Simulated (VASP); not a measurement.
# SiC (Moissanite): structure and properties in VASP

How well does PBE + D3(BJ) reproduce what experiment finds for SiC (Moissanite)? The cell is relaxed first, and properties follow on it. The steps: relaxing cell and atoms (PBE + D3(BJ)), single point with fields (PBE + D3(BJ)), band structure (PBE + D3(BJ)), total and projected DOS (PBE + D3(BJ)), vibrations at Γ (PBE + D3(BJ)), independent-particle dielectric function (PBE + D3(BJ)), core levels (PBE + D3(BJ)) and bands along the symmetry lines (TB-mBJ). Left out of this account: 1 further run (relaxation: it shows nothing beyond the runs told). The start is a cell from a database of measured crystal structures.

Program: VASP 6.6.1. Level of theory: PBE with D3(BJ); plane waves and PAW (Si, C), in the first sound run; inputs show where later runs differ. Results are calculated unless marked as measured.

The experiments to compare with:

For SiC, 6H (bulk crystal, literature), “Charge spill-out and work function of few-layer graphene on SiC(0001)” (2018, arxiv:1806.04908) quotes earlier work: band gap (indirect gap, experimental literature value) 3.03 eV [Literature value cited in passing in the theory part; temperature and measurement method …].

**1. The starting structure**

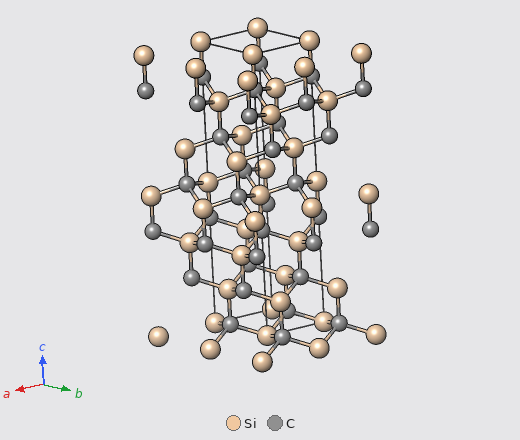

Start, viewed from a free direction; silicon light orange, carbon grey. 2×2×1 cells are drawn. Bonds to atoms that aren't drawn are left out. Some periodic images of atoms are drawn too.

Coordinates:

```cif
data_structure
_symmetry_space_group_name_H-M 'P 1'
_symmetry_Int_Tables_number 1
_cell_length_a 3.0810
_cell_length_b 3.0810
_cell_length_c 15.1248
_cell_angle_alpha 90.000
_cell_angle_beta 90.000
_cell_angle_gamma 120.000
_cell_volume 124.34
loop_
_atom_site_label
_atom_site_type_symbol
_atom_site_fract_x
_atom_site_fract_y
_atom_site_fract_z
_atom_site_occupancy
Si1 Si 0.00000 0.00000 0.00000 1
Si2 Si 0.00000 0.00000 0.50000 1
Si3 Si 0.33333 0.66667 0.16640 1
Si4 Si 0.66667 0.33333 0.66640 1
Si5 Si 0.66667 0.33333 0.33290 1
Si6 Si 0.33333 0.66667 0.83290 1
C7 C 0.33333 0.66667 0.04120 1
C8 C 0.66667 0.33333 0.54120 1
C9 C 0.66667 0.33333 0.20800 1
C10 C 0.33333 0.66667 0.70800 1
C11 C 0.00000 0.00000 0.37460 1
C12 C 0.00000 0.00000 0.87460 1
```

**2. Relaxing cell and atoms (PBE + D3(BJ))**

The start need not lie at this functional's minimum. ISIF = 3 frees volume, shape and positions, and EDIFFG sets the threshold on forces and stress at which the search stops. PBE, the usual starting point, adds the gradient of the density. A dispersion term adds the long-range attraction that semilocal functionals lack. D3 with Becke-Johnson damping keeps a finite attraction at short range.

Input file INCAR:

```
SYSTEM = SiC
PREC = Accurate
ENCUT = 520
EDIFF = 1E-06
NELM = 100
ISMEAR = 0
SIGMA = 0.05
LREAL = .FALSE.
ALGO = Normal
GGA = PE
IVDW = 12
NBANDS = 36
LORBIT = 11
LWAVE = .FALSE.
LCHARG = .FALSE.
KPAR = 8
IBRION = 2
NSW = 60
ISIF = 3
EDIFFG = -0.01
```

Input file POSCAR:

```
SiC
1.0
    3.0810000000      0.0000000000      0.0000000000
   -1.5405000000      2.6682242691      0.0000000000
    0.0000000000      0.0000000000     15.1248000000
Si C
6 6
Direct
    0.0000000000      0.0000000000      0.0000000000
    0.0000000000      0.0000000000      0.5000000000
    0.3333333333      0.6666666667      0.1664000000
    0.6666666667      0.3333333333      0.6664000000
    0.6666666667      0.3333333333      0.3329000000
    0.3333333333      0.6666666667      0.8329000000
    0.3333333333      0.6666666667      0.0412000000
    0.6666666667      0.3333333333      0.5412000000
    0.6666666667      0.3333333333      0.2080000000
    0.3333333333      0.6666666667      0.7080000000
    0.0000000000      0.0000000000      0.3746000000
    0.0000000000      0.0000000000      0.8746000000
```

Input file KPOINTS:

```
Automatic mesh
0
Gamma
7 7 2
0 0 0
```

The projector-augmented-wave data sets are Si and C (PBE family, release 64).

Started as:

```sh
mpirun -np 8 vasp_std
```

What it wrote:

```text
[banner, memory and clock lines left out]
running    8 mpi-ranks, on    1 nodes
 distrk:  each k-point on    1 cores,    8 groups
 distr:  one band on    1 cores,    1 groups

 POSCAR found type information on POSCAR SiC
 POSCAR found :  2 types and      12 ions
|                                                                             |
|           W    W    AA    RRRRR   N    N  II  N    N   GGGG   !!!           |
|           W    W   A  A   R    R  NN   N  II  NN   N  G    G  !!!           |
|           W    W  A    A  R    R  N N  N  II  N N  N  G       !!!           |
|           W WW W  AAAAAA  RRRRR   N  N N  II  N  N N  G  GGG   !            |
|           WW  WW  A    A  R   R   N   NN  II  N   NN  G    G                |
|           W    W  A    A  R    R  N    N  II  N    N   GGGG   !!!           |
|                                                                             |
|     For optimal performance we recommend to set                             |
|       NCORE = 2 up to number-of-cores-per-socket                            |
|     NCORE specifies how many cores store one orbital (NPAR=cpu/NCORE).      |
|     This setting can greatly improve the performance of VASP for DFT.       |
|     The default, NCORE=1 might be grossly inefficient on modern             |
|     multi-core architectures or massively parallel machines. Do your        |
|     Unfortunately you need to use the default for GW and RPA                |
|     calculations (for HF NCORE is supported but not extensively tested      |
|     yet).                                                                   |
|                                                                             |

 LDA part: xc-table for (Slater+PW92), standard interpolation
 POSCAR, INCAR and KPOINTS ok, starting setup
 FFT: planning ... GRIDC
 FFT: planning ... GRID_SOFT
 FFT: planning ... GRID
 WAVECAR not read
 entering main loop
       N       E                     dE             d eps       ncg     rms          rms(c)
DAV:   1     0.128384469564E+03    0.12838E+03   -0.21695E+04  1152   0.119E+03
DAV:   2    -0.893256084268E+02   -0.21771E+03   -0.20482E+03  1548   0.212E+02
DAV:   3    -0.101275086360E+03   -0.11949E+02   -0.11863E+02  1524   0.469E+01
DAV:   4    -0.101452868107E+03   -0.17778E+00   -0.17740E+00  1472   0.658E+00
DAV:   5    -0.101456642478E+03   -0.37744E-02   -0.37713E-02  1492   0.911E-01    0.215E+01
DAV:   6    -0.906371153219E+02    0.10820E+02   -0.31909E+01  1436   0.208E+01    0.964E+00
DAV:   7    -0.903953788564E+02    0.24174E+00   -0.32922E+00  1532   0.685E+00    0.413E+00
DAV:   8    -0.903506239389E+02    0.44755E-01   -0.20366E-01  1380   0.181E+00    0.129E+00
DAV:   9    -0.903459376139E+02    0.46863E-02   -0.29537E-02  1452   0.792E-01    0.184E-01
DAV:  10    -0.903466252763E+02   -0.68766E-03   -0.22815E-03  1464   0.206E-01    0.961E-02
DAV:  11    -0.903467766525E+02   -0.15138E-03   -0.31095E-04  1356   0.969E-02    0.202E-02
DAV:  12    -0.903467782013E+02   -0.15488E-05   -0.14156E-05  1488   0.174E-02    0.917E-03
DAV:  13    -0.903467796053E+02   -0.14040E-05   -0.16626E-06   980   0.659E-03    0.216E-03
DAV:  14    -0.903467801409E+02   -0.53559E-06   -0.28060E-07   848   0.250E-03
   1 F= -.93952739E+02 E0= -.93952739E+02  d E =-.939527E+02
 curvature:   0.00 expect dE= 0.000E+00 dE for cont linesearch  0.000E+00
 trial: gam= 0.00000 g(F)=  0.719E-02 g(S)=  0.245E-01 ort = 0.000E+00 (trialstep = 0.100E+01)
 search vector abs. value=  0.317E-01
 bond charge predicted
       N       E                     dE             d eps       ncg     rms          rms(c)
DAV:   1    -0.902939461212E+02    0.52833E-01   -0.84079E-01  1308   0.490E+00    0.784E-01
DAV:   2    -0.902860114131E+02    0.79347E-02   -0.25024E-02  1464   0.780E-01    0.417E-01
DAV:   3    -0.902838402560E+02    0.21712E-02   -0.73481E-03  1452   0.376E-01    0.875E-02
DAV:   4    -0.902836510052E+02    0.18925E-03   -0.64556E-04  1396   0.112E-01    0.555E-02
DAV:   5    -0.902835991804E+02    0.51825E-04   -0.10285E-04  1444   0.428E-02    0.331E-02
DAV:   6    -0.902835993882E+02   -0.20781E-06   -0.11094E-05  1448   0.154E-02    0.210E-02
DAV:   7    -0.902836010853E+02   -0.16971E-05   -0.34172E-06  1304   0.999E-03    0.577E-03
DAV:   8    -0.902836008971E+02    0.18823E-06   -0.87312E-07   840   0.483E-03
   2 F= -.93952123E+02 E0= -.93952123E+02  d E =0.615930E-03
[...]
3 F= -.93960612E+02 E0= -.93960612E+02  d E =-.787279E-02
[...]
4 F= -.93960607E+02 E0= -.93960607E+02  d E =-.786713E-02
[...]
5 F= -.93960753E+02 E0= -.93960753E+02  d E =-.146962E-03
[...]
6 F= -.93960754E+02 E0= -.93960754E+02  d E =-.147277E-03
[...]
7 F= -.93960759E+02 E0= -.93960759E+02  d E =-.520396E-05
 trial-energy change:   -0.000005  1 .order   -0.000006   -0.000047    0.000035
 step:   0.5142(harm=  0.5142)  dis= 0.00038  next Energy=   -93.960767 (dE=-0.133E-04)
 bond charge predicted
       N       E                     dE             d eps       ncg     rms          rms(c)
DAV:   1    -0.903241515618E+02   -0.21745E-04   -0.60123E-04  1232   0.129E-01    0.762E-03
DAV:   2    -0.903241506700E+02    0.89178E-06   -0.10435E-05  1492   0.177E-02    0.398E-03
DAV:   3    -0.903241503468E+02    0.32328E-06   -0.11917E-06   920   0.667E-03
   8 F= -.93960767E+02 E0= -.93960767E+02  d E =-.131447E-04
 curvature:  -0.29 expect dE=-0.126E-06 dE for cont linesearch -0.255E-07
 trial: gam= 0.00000 g(F)=  0.156E-06 g(S)=  0.285E-06 ort =-0.227E-05 (trialstep = 0.824E+00)
 search vector abs. value=  0.441E-06
 reached required accuracy - stopping structural energy minimisation
```

It took 33 s on 8 MPI ranks of Intel Xeon Platinum 8375C at 2.90GHz (Ice Lake), shared host; peak memory 2.5 GiB.

The logs omit lines about the potential files and the build; timing stands in the text.

Parts of OUTCAR (step 2):

```text
ion  position               nearest neighbor table
   1  0.000  0.000  0.000-   7 1.88   7 1.88   7 1.88  12 1.90   3 3.08   3 3.08   3 3.08   6 3.09
                             6 3.09   6 3.09
   2  0.000  0.000  0.500-   8 1.88   8 1.88   8 1.88  11 1.90   4 3.08   4 3.08   4 3.08   5 3.09
                             5 3.09   5 3.09
   3  0.333  0.667  0.166-   9 1.89   9 1.89   9 1.89   7 1.89   1 3.08   1 3.08   1 3.08   5 3.08
                             5 3.08   5 3.08
   4  0.667  0.333  0.666-  10 1.89  10 1.89  10 1.89   8 1.89   2 3.08   2 3.08   2 3.08   6 3.08
                             6 3.08   6 3.08
   5  0.667  0.333  0.333-  11 1.89  11 1.89  11 1.89   9 1.89   3 3.08   3 3.08   3 3.08   2 3.09
                             2 3.09   2 3.09
   6  0.333  0.667  0.833-  12 1.89  12 1.89  12 1.89  10 1.89   4 3.08   4 3.08   4 3.08   1 3.09
                             1 3.09   1 3.09
   7  0.333  0.667  0.041-   1 1.88   1 1.88   1 1.88   3 1.89
   8  0.667  0.333  0.541-   2 1.88   2 1.88   2 1.88   4 1.89
   9  0.667  0.333  0.208-   3 1.89   3 1.89   3 1.89   5 1.89
  10  0.333  0.667  0.708-   4 1.89   4 1.89   4 1.89   6 1.89
  11  0.000  0.000  0.375-   5 1.89   5 1.89   5 1.89   2 1.90
  12  0.000  0.000  0.875-   6 1.89   6 1.89   6 1.89   1 1.90

  LATTYP: Found a hexagonal cell.
 ALAT       =     3.0810000000
 C/A-ratio  =     4.9090555015

 Subroutine GETGRP returns: Found 12 space group operations
 (whereof  6 operations were pure point group operations)

The static configuration has the point symmetry C_3v.
 The point group associated with its full space group is C_6v.

 Found     16 irreducible k-points:

   k-points           NKPTS =     16   k-points in BZ     NKDIM =     16   number of bands    NBANDS=     36

   dimension x,y,z NGX =    24 NGY =   24 NGZ =  112
   dimension x,y,z NGXF=    48 NGYF=   48 NGZF=  224

   ENCUT  =  520.0 eV  38.22 Ry    6.18 a.u.   5.73  5.73 28.12*2*pi/ulx,y,z

   NELECT =      48.0000    total number of electrons

 k-points in reciprocal lattice and weights: Automatic mesh
   0.00000000  0.00000000  0.00000000       0.010
   0.14285714  0.00000000  0.00000000       0.061
   0.28571429 -0.00000000  0.00000000       0.061
   0.42857143  0.00000000  0.00000000       0.061
   0.14285714  0.14285714  0.00000000       0.061
   0.28571429  0.14285714  0.00000000       0.122
   0.42857143  0.14285714  0.00000000       0.061
   0.28571429  0.28571429  0.00000000       0.061
   0.00000000  0.00000000  0.50000000       0.010
[...]
0.42857143  0.14285714  0.50000000       0.061
   0.28571429  0.28571429  0.50000000       0.061

 Edisp (eV)   -3.63663

 average (electrostatic) potential at core
       1 -80.3179       2 -80.3179       3 -80.2691       4 -80.2691       5 -80.2526
       6 -80.2526       7 -44.7289       8 -44.7289       9 -44.6663      10 -44.6663
      11 -44.6498      12 -44.6498

 E-fermi :   8.4987

 k-point     1 :       0.0000    0.0000    0.0000
  band No.  band energies     occupation
    ...
     20       7.9304      2.00000
     21       7.9304      2.00000
     22       8.1977      2.00000
     23       8.2322      2.00000
     24       8.2322      2.00000
     25      13.4692      0.00000
     26      13.6387      0.00000
     27      14.0525      0.00000
     28      14.5629      0.00000
     29      14.6184      0.00000
    ...

 k-point     2 :       0.1429    0.0000    0.0000
  band No.  band energies     occupation
    ...
     20       7.1386      2.00000
     21       7.5658      2.00000
     22       7.6116      2.00000
     23       7.9739      2.00000
     24       8.0663      2.00000
     25      13.2939      0.00000
     26      13.6868      0.00000
     27      13.7114      0.00000
     28      14.3920      0.00000
     29      14.7632      0.00000
    ...

 k-point     3 :       0.2857   -0.0000    0.0000
  band No.  band energies     occupation
    ...
     20       6.5588      2.00000
     21       6.9240      2.00000
     22       6.9537      2.00000
     23       7.3587      2.00000
     24       7.5704      2.00000
     25      11.5251      0.00000
     26      11.6725      0.00000
     27      12.3328      0.00000
     28      12.9339      0.00000
     29      13.7963      0.00000
    ...

 Edisp (eV)   -3.63662

  Total      -0.00141    -0.00141     0.00818     0.00000     0.00000     0.00000
  in kB      -0.01834    -0.01834     0.10629     0.00000     0.00000     0.00000
  external pressure =        0.02 kB  Pullay stress =        0.00 kB

  energy-cutoff  :      520.00
  volume of cell :      123.29
      direct lattice vectors                 reciprocal lattice vectors
     3.072990690 -0.000000000  0.000000000     0.325415890  0.187878952  0.000000000
    -1.536495345  2.661288003 -0.000000000     0.000000000  0.375757903  0.000000000
     0.000000000 -0.000000000 15.075854731    -0.000000000  0.000000000  0.066331231

 POSITION                                       TOTAL-FORCE (eV/Angst)
 -----------------------------------------------------------------------------------
     -0.00000     -0.00000     15.07164         0.000000      0.000000      0.000345
      0.00000     -0.00000      7.53371        -0.000000      0.000000      0.000345
     -0.00000      1.77419      2.51022         0.000000     -0.000000      0.000763
      1.53650      0.88710     10.04815        -0.000000      0.000000      0.000763
      1.53650      0.88710      5.02028        -0.000000      0.000000     -0.000373
     -0.00000      1.77419     12.55821         0.000000      0.000000     -0.000373
     -0.00000      1.77419      0.62575        -0.000000      0.000000     -0.000813
      1.53650      0.88710      8.16368         0.000000     -0.000000     -0.000813
      1.53650      0.88710      3.13569        -0.000000     -0.000000      0.000272
     -0.00000      1.77419     10.67361        -0.000000      0.000000      0.000272
      0.00000     -0.00000      5.64397        -0.000000     -0.000000     -0.000195
      0.00000     -0.00000     13.18190         0.000000      0.000000     -0.000195
 -----------------------------------------------------------------------------------
    total drift:                               -0.000000     -0.000000     -0.000388

  FREE ENERGIE OF THE ION-ELECTRON SYSTEM (eV)
  ---------------------------------------------------
  free  energy   TOTEN  =       -93.9607669241 eV

  energy  without entropy=      -93.9607669241  energy(sigma->0) =      -93.96076692

 reached required accuracy - stopping structural energy minimisation

 total charge
# of ion       s       p       d       tot
------------------------------------------
    1        0.708   0.976   0.000   1.684
    2        0.708   0.976   0.000   1.684
    3        0.708   0.977   0.000   1.685
    4        0.708   0.977   0.000   1.685
    5        0.709   0.974   0.000   1.683
    6        0.709   0.974   0.000   1.683
    7        0.838   1.715   0.000   2.553
    8        0.838   1.715   0.000   2.553
    9        0.838   1.716   0.000   2.554
   10        0.838   1.716   0.000   2.554
   11        0.838   1.717   0.000   2.555
   12        0.838   1.717   0.000   2.555
--------------------------------------------------
tot          9.278  16.151   0.000  25.429

[... 3 further parts left out ...]
```

CONTCAR:

```
SiC
   1.00000000000000
     3.0729906899526660   -0.0000000000000000    0.0000000000000000
    -1.5364953449763330    2.6612880031319102   -0.0000000000000000
     0.0000000000000000   -0.0000000000000000   15.0758547311087074
  Si              C
     6     6
Direct
     0.0000000000000000    0.0000000000000000    0.9997201128925958
     0.0000000000000000    0.0000000000000000    0.4997201128925958
     0.3333333332999970    0.6666666667000030    0.1665062680725558
     0.6666666667000030    0.3333333332999970    0.6665062680725558
     0.6666666667000030    0.3333333332999970    0.3330012171778957
     0.3333333332999970    0.6666666667000030    0.8330012171778958
     0.3333333332999970    0.6666666667000030    0.0415070156204679
     0.6666666667000030    0.3333333332999970    0.5415070156204679
     0.6666666667000030    0.3333333332999970    0.2079938704889424
     0.3333333332999970    0.6666666667000030    0.7079938704889422
     0.0000000000000000    0.0000000000000000    0.3743715157475503
     0.0000000000000000    0.0000000000000000    0.8743715157475502
```

The gap is read on the k-mesh alone, so it is an upper bound where the band edges lie off the mesh. The run keeps the 12 symmetry operations of its start, so it cannot find a distortion of lower symmetry.

Step by step:

```
step  energy less that of the first step (eV)  largest force (eV/Å)  pressure (GPa)  volume (Å³)
   1                                   0.0000                0.1746           -1.83       124.34
   2                                   0.0006                0.1841            1.96       122.22
   3                                  -0.0079                0.0347            0.01       123.29
   4                                  -0.0079                0.0346           -0.03       123.31
   5                                  -0.0080                0.0146            0.00       123.29
   6                                  -0.0080                0.0149            0.00       123.29
   7                                  -0.0080                0.0120            0.00       123.29
   8                                  -0.0080                0.0008            0.00       123.29
```

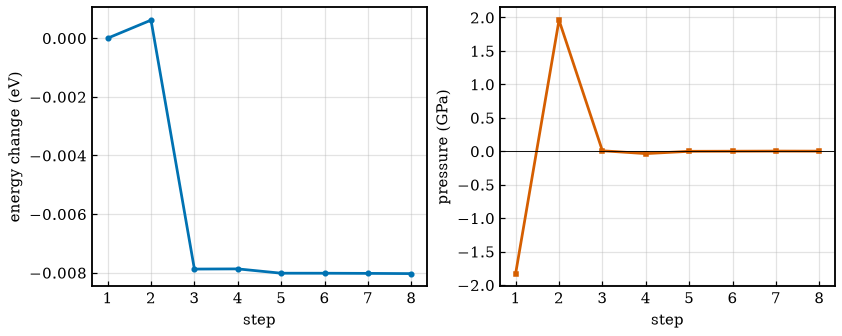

Energy and pressure along the relaxation.

```
conventional cell, symmetrised  before   after  change
                         a (Å)   3.081   3.073  -0.3 %
                         b (Å)   3.081   3.073  -0.3 %
                         c (Å)  15.125  15.076  -0.3 %
              volume (Å³/atom)   10.36   10.27  -0.8 %
```

The relaxed structure:

```
Si C
1.0
     3.07299    0.00000    0.00000
    -1.53650    2.66129    0.00000
     0.00000    0.00000   15.07585
Si C
6 6
Direct
  0.00000 0.00000 0.99972
  0.00000 0.00000 0.49972
  0.33333 0.66667 0.16651
  0.66667 0.33333 0.66651
  0.66667 0.33333 0.33300
  0.33333 0.66667 0.83300
  0.33333 0.66667 0.04151
  0.66667 0.33333 0.54151
  0.66667 0.33333 0.20799
  0.33333 0.66667 0.70799
  0.00000 0.00000 0.37437
  0.00000 0.00000 0.87437
```

A gap read on the k-mesh alone can miss the band edges.

Numbers from this step:

```
electrons                       : 48
bands                           : 36
irreducible k points            : 16
symmetry operations             : 12
free energy (TOTEN)             : -93.9608 eV
Fermi energy                    : 8.499 eV
pressure                        : 0.002320 GPa
metallic                        : no
valence top at k                : 0, 0, 0
conduction bottom at k          : 0.4286, 0, 0
least direct gap at k           : 0.4286, 0, 0
SCF cycles over all ionic steps : 45
gap on the k-mesh               : 2.168 eV
least direct gap on the k-mesh  : 3.215 eV
```

It ends with a largest force of 0.001 eV/Å and a pressure of 0.00 GPa. The volume lies -0.8 % from that of the database's start, which holds the thermal and zero-point expansion of its experiment.

[end of part 1 of 6]

[Lines on the potential files, build, host, timing and source positions are cut from VASP's logs without a mark.]

[Logs are printed without paths, hosts, clocks, repeated set-up lines and the standing remarks that a program may print on its own settings, such as how far it seeks lower states.]

[Hosts, paths, dates, database ids (printed as entryN), source tags and the programs' standing remarks are cut or masked in the printed files.]

[A measured line is paired with the nearest computed mode of its activity, which favours agreement.]

[In band tables of VASP the shares of atoms and orbitals are scaled to a sum of 1 inside the atoms' spheres.]
